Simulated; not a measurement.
# Relaxation around Te on the F site in LiF

Te on the F site in LiF, a crystal with space group Fm3̄m: charge state −1, in a supercell of 54 atoms. The atoms were relaxed with PBEsol.

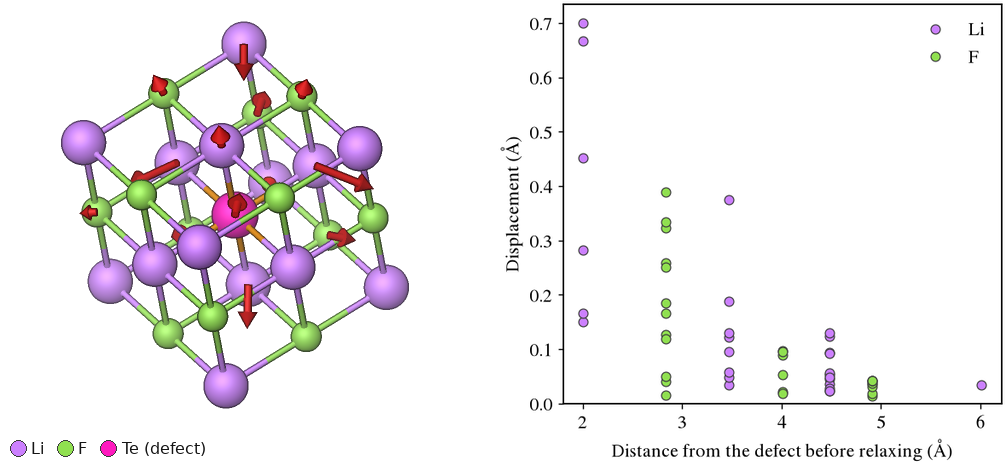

Left: the surroundings of the defect before relaxing, with arrows 2 times as long as the displacements. Right: how far each other atom moves.

The nearest neighbours of the Te atom are six Li. Their distance from it grows from 2.00 to 2.36 Å on average. They don't all do so alike: afterwards they lie between 2.30 and 2.42 Å away. Te itself leaves the site's centre by 0.35 Å. The largest displacement of another atom is 0.70 Å; beyond 4.2 Å, half the shortest distance between a defect and its periodic image, no atom moves by more than 0.13 Å.

Cost of the run (relaxation of atoms, PBEsol, Li27TeF26, 54 atoms, charge -1, k-mesh 1×1×1, cutoff 420 eV): 47 s of wall time on 4 threads of Arm Neoverse V1, shared host.
